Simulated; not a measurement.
# Angle-resolved view of monolayer T-HfTe2, part 3 of 3

Aim: the bands that angle-resolved photoemission would see on monolayer T-HfTe2, and the vacuum level. Spin–orbit coupling is left out of the bands unless a step names it.

What experiments report for this system:
- Band energy, lower Te 5p valence band against Fermi level: -0.57 eV (ARPES; single layer grown by MBE on HOPG; 10 K; Measured in the low-temperature CDW state, relative to the Fermi level rather than the valence band top; passing remark). “Observation of possible excitonic charge density waves and metal-insulator transitions in atomically thin semimetals”, 2024, arxiv:2401.13886.

DFT, LDA, plane-wave PAW, default files, scalar-relativistic.

So far. Step 2 (The crystal that the slab is cut from): At this lattice the functional leaves a pressure of -3.7 GPa, which narrows the bands against the functional's own equilibrium. At the Fermi level the DOS is 0.53 states/eV a cell, and on the broadened curves Hf 5d holds 53 % of the total there.

## 4. Layer-resolved bands, DOS and potential

The main run: bands along the zone's path, the projected DOS and the planar potential.

input.yaml

```yaml
crystal:
  lattice:
    - [3.781975722, 0.0, 0.0]
    - [-1.890987861, 3.2752870518, 0.0]
    - [0.0, 0.0, 18.4782157384]
  atoms:
    - { symbol: Te, position: [0.3333333333, 0.6666666667, 0.5966400754] }
    - { symbol: Hf, position: [0.0, 0.0, 0.5] }
    - { symbol: Te, position: [0.6666666667, 0.3333333333, 0.4033599246] }
kpoints:
  mp_grid: { grid: [12, 12, 1] }
scf:
  occupations: { method: fermi_dirac, width: 0.05 }
  n_extra_bands: 8
hamiltonian:
  xc: lda
  pseudopotentials: { kind: paw }
output:
  forces: true
  write_potential: true
  volumetric_format: []
  efg: { contact_densities: true }
  dos:
    projected: true
    de: 0.05
    e_range: [-30, 12]
    method: { smearing: { sigma: 0.15, scheme: gaussian } }
  eigenstates:
    kpoints:
      - [0.33333333, 0.33333333, 0.0]
      - [0.31666667, 0.31666667, 0.0]
      - [0.3, 0.3, 0.0]
      - [0.28333333, 0.28333333, 0.0]
      - [0.26666667, 0.26666667, 0.0]
      - [0.25, 0.25, 0.0]
      # [... 40 more points ...]
      - [0.36666667, 0.26666667, 0.0]
      - [0.35, 0.3, 0.0]
    e_range: [-8.0, 4.0]
    unfold:
      supercell_matrix: [[1, 0, 0], [0, 1, 0], [0, 0, 1]]
      layers:
        axis: 3
        edges: [0.189412, 0.429413, 0.452942, 0.547058, 0.570587, 0.810588]
```

Command:

```console
$ dft run input.yaml --threads 2 --pin off --max-ram 4096MiB --backend cpu --events-out ev --progress --plain --runs-dir out
```

Numbers of over 12 decimals in the logs are rounded to 6 here.

What it wrote:

```text
[...]
Crystal: 3 atoms, lattice volume = 228.891 Å³
Basis set: ecut = 420 eV, 4477 PW (Γ)
Bands: 37, of which v1, the nominal top of the filled ones, is band 29 counted from 1 (28 counted from 0)
Symmetry: 12 space group operations
[...]
k-points: 19 of 144
[...]
SCF iter   1: F=—  HF=-29133.458423 eV  |F-HF|=—  |Δ(HF+E_count)|=         —  Δρ=2.85e-3  dr2=1.21e-2  ethr=1.77e-3  ⟨swp⟩=8.5  Hψ=3152  notcnv=0  defer=7
[...]
SCF iter   7: F=-29133.455682 eV  HF=-29133.455683 eV  |F-HF|=9.96e-8  |Δ(HF+E_count)|=   6.21e-8  Δρ=3.99e-6  dr2=9.10e-8  ethr=1.72e-10  ⟨swp⟩=16.3  Hψ=5908  notcnv=0
SCF 1 converged in 7 iterations: F = -29133.455682 eV  dr2 = 9.10e-8
[...]
NSCF: frozen V_eff on 48 k-points
[...]
SCF converged after 7 iterations
Free energy (F): -29133.455682 eV
[...]
Internal energy: -29133.449093 eV  (E = F + TS)
E sigma→0 (E₀):  -29133.452388 eV
Entropy (-TS):   -0.006589 eV (-2.196 meV/atom)
Fermi energy:    1.281244 eV
[...]
--- Forces (eV/Å), atoms counted from 1 ---
  atom   1  Te     0.00000000    -0.00000000     0.11140070
  atom   2  Hf     0.00000000     0.00000000     0.00000000
  atom   3  Te    -0.00000000     0.00000000    -0.11140070
  max |Σ_I F_I| component: 1.05e-30 eV/Å
[...]
atom   1  Te V_zz =    -7.577759   η = 0.0000   by run symmetry: allowed
            electrostatic potential = -8639.405123 V   contact ρ = 1462954.908796 e/Å³
  atom   2  Hf V_zz =   -13.915783   η = 0.0000   by run symmetry: allowed
            electrostatic potential = -14165.201308 V   contact ρ = 7500179.747477 e/Å³
  atom   3  Te V_zz =    -7.577759   η = 0.0000   by run symmetry: allowed
            electrostatic potential = -8639.405123 V   contact ρ = 1462954.908796 e/Å³
--- Band table (eV; the first three rows and the last of 19) ---
  k-point 0: bands = [... 25 lower, -0.4969, -0.3380, 2.1575, 2.1575, 2.1800, 2.4115, 2.4115, 5.3823, ... 4 higher]
  k-point 1: bands = [... 25 lower, -0.4704, 0.0370, 1.1661, 1.6215, 2.2066, 2.8355, 2.9355, 5.3230, ... 4 higher]
  k-point 2: bands = [... 25 lower, -0.4249, -0.1915, 0.2729, 1.0786, 2.0145, 3.1341, 3.4300, 4.8049, ... 4 higher]
  k-point 18: bands = [... 25 lower, -2.5462, -1.3508, -0.9241, -0.9241, 3.2299, 3.4762, 3.4762, 5.5543, ... 4 higher]
```

The job ended after 12 s (2 threads of Arm Neoverse V2, shared host; peak memory 0.59 GiB).

Numbers from this step:

| Property | Result |
| --- | --- |
| free energy | -29133.4557 eV |
| energy at zero smearing | -29133.4524 eV |
| smearing term TS | 0.006589 eV |
| share of occupied states in no projected shell | 0.0052 of the occupied states in the window |
| DOS at the Fermi level | 0.8369 states/eV/cell |
| work function, upper face | 4.958 eV |
| work function, lower face | 4.958 eV |

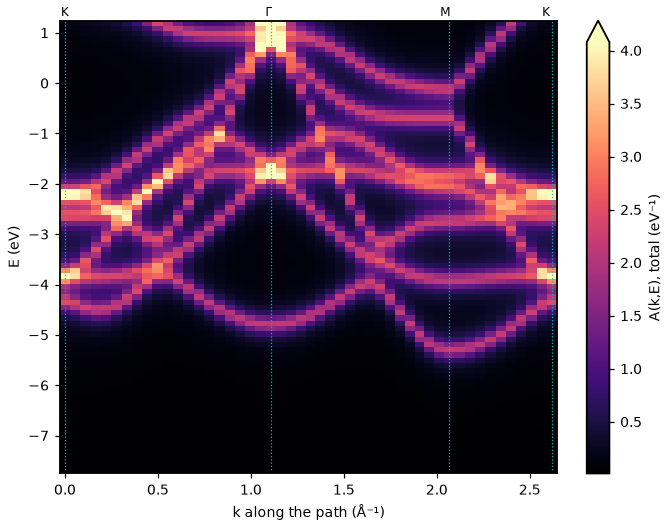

A(k,E), total over k along the path and E. Zero: Fermi level.

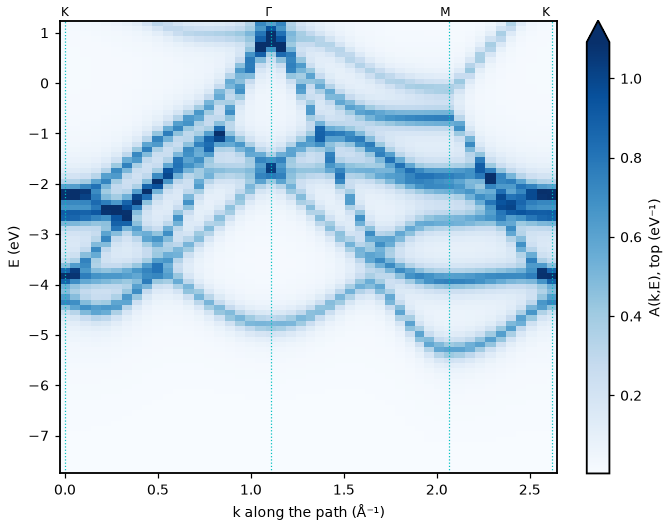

A(k,E), top over k along the path and E. Zero: Fermi level.

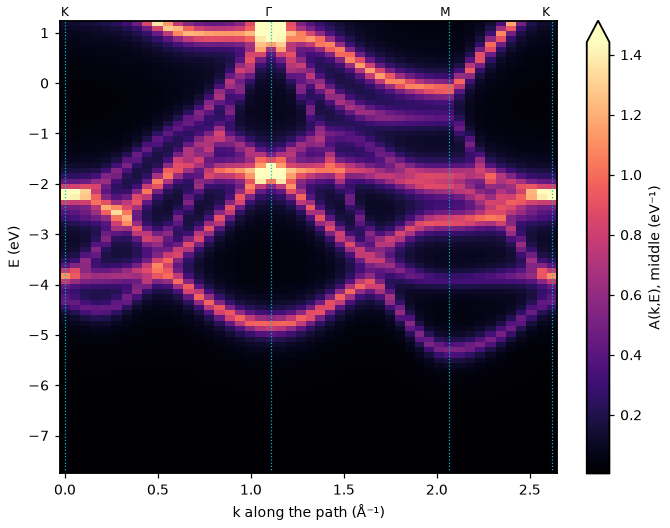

A(k,E), middle over k along the path and E. Zero: Fermi level.

Peaks of A(k,E) at the labelled points: for each region the eleven nearest the zero at most, each over 6 % of that point's highest, and the highest may be left out; weight and spread sum the levels within three half widths or 0.3 eV, so near peaks share levels. Peaks of the spectral function, the first 40 of 41 rows:

```csv
point,weight on,E (eV),A (1/eV),weight near the peak,rms spread of levels (eV)
K,total,-4.32,2.505,1,0
K,total,-3.82,4.474,2,0
K,total,-2.62,2.687,3,0.201
K,total,-2.2,4.521,3,0.201
K,top,-4.32,0.75,0.303,0
K,top,-3.82,1.248,0.555,0
K,top,-2.62,0.979,0.911,0.211
K,top,-2.2,1.201,0.911,0.211
K,middle,-4.32,0.455,0.168,0
K,middle,-3.82,1.104,0.5,0
K,middle,-2.2,1.632,0.823,0.118
Γ,total,-4.8,2.142,1,0
Γ,total,-1.76,5.349,3,0.075
Γ,total,0.9,7.549,5,0.121
Γ,top,-4.8,0.514,0.24,0
Γ,top,-1.7,1.055,0.632,0.079
Γ,top,0.88,2.065,1.066,0.081
Γ,middle,-4.8,0.985,0.461,0
Γ,middle,-1.78,2.364,1.212,0.058
Γ,middle,1.12,3.312,1.948,0.107
M,total,-5.3,2.167,1,0
M,total,-3.9,2.209,1,0
M,total,-2.74,2.339,1,0
M,total,-2.06,2.818,2,0.133
M,total,-1.82,2.785,2,0.133
M,total,-0.7,2.344,1,0
M,total,-0.12,2.309,1,0
M,top,-5.3,0.601,0.277,0
M,top,-3.9,0.773,0.354,0
M,top,-2.74,0.573,0.242,0
M,top,-2.06,0.708,0.53,0.132
M,top,-1.82,0.775,0.53,0.132
M,top,-0.7,0.765,0.34,0
M,top,-0.12,0.406,0.164,0
M,middle,-5.3,0.52,0.24,0
M,middle,-3.9,0.321,0.137,0
M,middle,-2.74,0.948,0.419,0
M,middle,-2.06,0.858,0.606,0.133
M,middle,-1.82,0.853,0.606,0.133
M,middle,-0.7,0.395,0.142,0
```

The DOS has structure finer than the step of the table below, so its rows give means over 2 eV, whole bins alone (the curve runs from -14.4 to 4.88 eV). Peaks (eV: height): total -12.4: 50.4; Hf 4f -12.4: 50.0; Te 5p -3.8: 3.54, -2.6: 2.40, -2.2: 2.90, -1.8: 3.32; Hf 5d 1.0: 1.48, 2.4: 1.71, 3.1: 2.61, 3.7: 1.68; Te 5s -10.7: 3.55.

* holds the states left over by the projection beside any projected weight of its own. DOS against E, zero at the Fermi level; means over each step; 7 of 8 lines; values in states/eV/cell:

```csv
E (eV),total,Hf 4f,Te 5p,Hf 5d,Te 5s,Hf 6s,Hf 6p*
-12,7.74,6.98,0.0271,0.0321,0.573,0.117,0.00457
-10,1.26,0.0135,0.0212,0.149,1.05,0.0258,0.00813
-8,0,0,0,0,0,0,0
-6,0.135,0,0.0804,0.0291,0.00247,0.0216,0.00112
-4,2.02,5.4e-4,1.38,0.393,0.0766,0.133,0.0330
-2,3.33,0.00138,2.34,0.823,0.0803,0.0262,0.0571
0,1.17,5.8e-4,0.550,0.567,0.0109,0.00703,0.0327
2,2.01,5.4e-4,0.464,1.41,0.00689,0.0496,0.0757
```

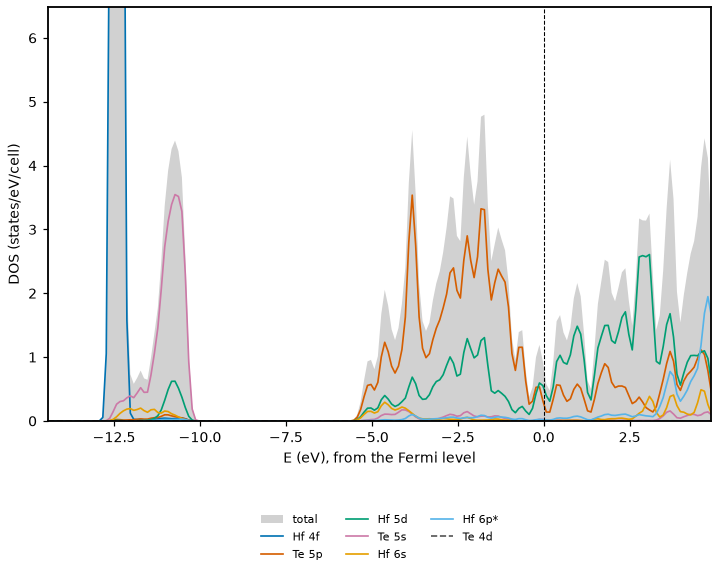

DOS, plotted against E. The peaks of deep states run off the scale.

This run's widths, added to any smearing of the DOS itself: Gaussian 0.6 eV, Lorentzian 0.05 eV plus 0.08 an eV of depth. Table of intensity by binding energy, zero at the Fermi level; values in % of the maximum within 13 eV:

```csv
binding energy (eV),21.2 eV,100 eV,1486.7 eV,2984.3 eV,5414.7 eV
0,16.4,1.21,1.23,2.92,6.42
2,99.7,5.38,6.61,17.4,41.0
4,53.9,3.14,4.11,10.6,25.7
6,3.29,1.04,1.06,1.54,2.74
8,0.925,1.95,1.87,2.26,3.41
10,3.91,8.44,7.45,11.3,23.3
12,-,76.4,76.0,77.6,82.8
14,-,12.9,12.9,13.0,13.3
```

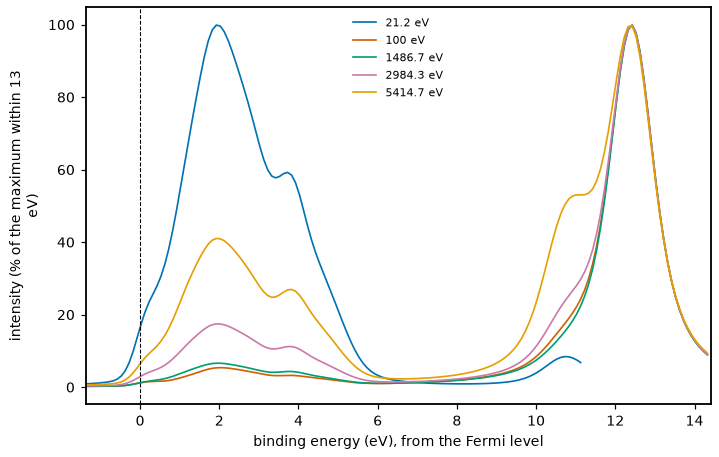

Intensity, plotted against binding energy.

Maxima picked by a test of local sharpness, so broad peaks and shoulders can be missing; peaks within 0.45 eV of a curve's cut are left out. Valence peaks, by row:

```csv
photon energy (eV),binding energy (eV),height (% of the maximum within 13 eV),main shell,its share (%)
21.2,3.7,59.29,Te 5p,71.21
21.2,1.95,100,Te 5p,62.54
100,12.4,100,Hf 4f,98.64
100,2.05,5.391,Hf 5d,59.33
1487,12.4,100,Hf 4f,99.11
1487,1.95,6.625,Te 5p,59.74
2984,12.4,100,Hf 4f,97.14
2984,3.8,11.24,Te 5p,67.2
2984,1.95,17.48,Te 5p,63.79
5415,12.4,100,Hf 4f,90.79
5415,3.8,27.02,Te 5p,70.11
5415,1.95,41.07,Te 5p,68.09
```

From the Fermi level. Table of planar mean, electrostatic potential by z:

```csv
z (Å),"planar mean, electrostatic potential (eV)"
0,4.96
1,4.96
2,4.96
3,4.96
4,4.95
5,4.91
6,4.01
7,-1.53
8,-3.77
9,-8.88
10,-5.13
11,0.798
12,1.13
13,4.75
14,4.95
15,4.96
16,4.96
17,4.96
18,4.96
```

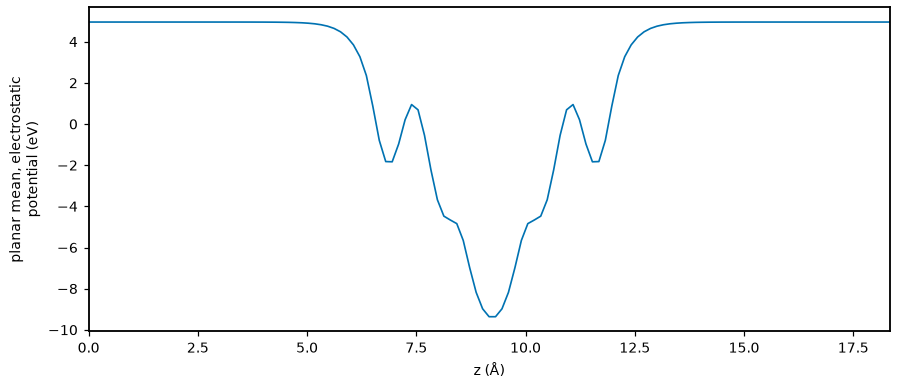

Planar mean, electrostatic potential, plotted against z.

Shapes are the site's partial DOS without matrix elements, which overweights lines from ligand s bands. Table of intensity, Hf L-beta5 by emission energy less the core level's binding energy, zero at the Fermi level; read off at these points:

```csv
emission energy less the core level's binding energy (eV),"intensity, Hf L-beta5 (% of the unpolarised maximum)"
-14.0,11.4
-13.0,14.9
-12.0,19.2
-11.0,23.0
-10.0,24.8
-9.0,25.9
-8.0,28.9
-7.0,35.6
-6.0,47.4
-5.0,64.1
-4.0,82.8
-3.0,97.1
-2.4,100.0
-2.0,98.7
-1.0,85.0
0.0,64.4
1.0,45.3
```

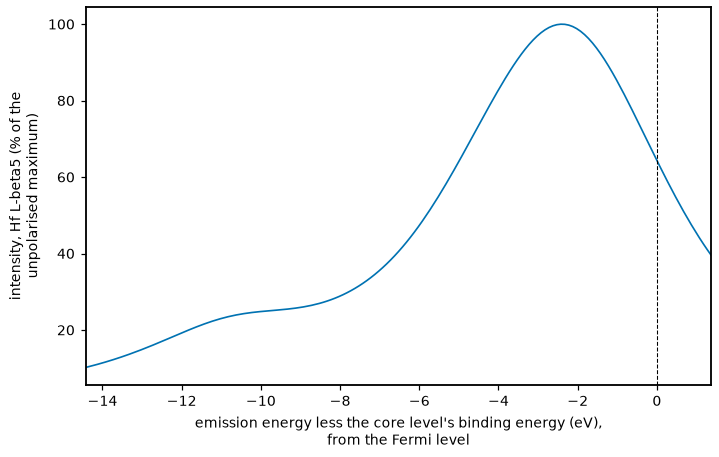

Intensity, Hf L-beta5 against emission energy less the core level's binding energy.

The spectra weight each projected shell by its atomic cross section (Dirac–Hartree–Slater) and angular factor, for linear light with the analyser at 0° from the polarisation. Broadening, on top of any smearing of the DOS itself: a Gaussian of 0.6 eV and a Lorentzian of 0.05 eV plus 0.08 times the binding energy (full widths), Fermi edge at 77 K. Each atom is damped by exp[−depth/(λ cos θ)], θ = 60° from the normal, λ from the universal curve. Curves are cut 10 eV under the photon energy, above any shell that the free atom's threshold puts out of reach, or at the lower edge of the window: 11.2 eV at 21.2 eV, 14.4 eV at 100 eV, 14.4 eV at 1486.7 eV, 14.4 eV at 2984.3 eV and 14.4 eV at 5414.7 eV. A star in tables and legends marks shells that hold the states left over by the projection (0.5 % of the filled ones), a stand-in for orbitals that the files don't project on. Dipole terms alone, which is rough above 3 keV; no background, satellites or final-state effects.

Share of each shell in the spectrum's area (%), by photon energy:

```csv
shell,21.2 eV,100 eV,1486.7 eV,2984.3 eV,5414.7 eV
Te 5s,0.3,6.1,3.8,10.0,22.5
Te 5p,63.5,2.2,6.0,13.9,23.7
Hf 5d,36.0,4.6,3.1,6.2,8.2
Hf 4f,0.0,86.8,86.9,69.3,44.2
```

Regions along c: top from 10.5 to 15.0 Å, middle from 8.4 to 10.1 Å.

States with weight above 0.08 nearest the zero at K of the zone, within the window kept, -5.3 to 1.3 eV (levels that the program groups as degenerate share a row):

```csv
E (eV),"weight, total","weight, top","weight, middle"
-4.33,1.00,0.30,0.17
-3.83,2.00,0.56,0.50
-2.63,1.00,0.39,0.07
-2.21,2.00,0.52,0.76
```

States with weight above 0.08 nearest the zero at Γ of the zone, within the window kept, -5.3 to 1.3 eV (levels that the program groups as degenerate share a row):

```csv
E (eV),"weight, total","weight, top","weight, middle"
-4.79,1.00,0.24,0.46
-1.78,2.00,0.32,1.02
-1.62,1.00,0.31,0.20
0.88,2.00,0.74,0.17
0.90,1.00,0.20,0.38
1.13,2.00,0.12,1.40
```

States with weight above 0.08 nearest the zero at M of the zone, within the window kept, -5.3 to 1.3 eV (levels that the program groups as degenerate share a row):

```csv
E (eV),"weight, total","weight, top","weight, middle"
-5.30,1.00,0.28,0.24
-3.91,1.00,0.35,0.14
-2.75,1.00,0.24,0.42
-2.07,1.00,0.24,0.30
-1.81,1.00,0.29,0.31
-0.70,1.00,0.34,0.14
-0.12,1.00,0.16,0.48
```

The largest force component on a free atom is 0.111 eV/Å. The relaxation held a dispersion term that this run leaves out, so the two needn't agree; the term doesn't enter the levels. At the Fermi level the DOS is 0.84 states/eV a cell, and on the broadened curves Hf 5d holds 61 % of the total there.

## 5. Outcome

```
work function : 4.96 eV
```

The Fermi level of monolayer T-HfTe2 lies 4.96 eV below the vacuum. At 21.2 eV the valence spectrum has its highest listed peaks within 10.8 eV at 1.9 eV (Te 5p) and 3.7 eV (Te 5p). At 1486.7 eV the valence spectrum has its highest listed peak within 13 eV at 12.4 eV (Hf 4f). The shell named is the one with most of the intensity, cross sections included, not always the one with most states there. In the main run, from 1486.7 eV towards hard X-rays the Te 5s share grows by 19 points, as its cross section falls more slowly with photon energy than those of the shells it gains on. No difference from the measured values is worked out, since they weren't matched one to one with these outputs. Semilocal functionals put filled localised shells such as Hf 4f too near the top of the filled states. Small or evenly spaced maxima in the DOS and spectra can be ripples of the k-mesh. Spin–orbit coupling is left out, which matters for the heavy atoms here.

[Logs are printed without paths, hosts, clocks, repeated set-up lines and the standing remarks that a program may print on its own settings, such as how far it seeks lower states.]

[Hosts, paths, dates, database ids (printed as entryN), source tags and the programs' standing remarks are cut or masked in the printed files.]

[Maps of the electrostatic potential energy from the program leave out the sawtooth potential of an applied field or a dipole correction, so their vacuum need not be flat; work functions include it.]
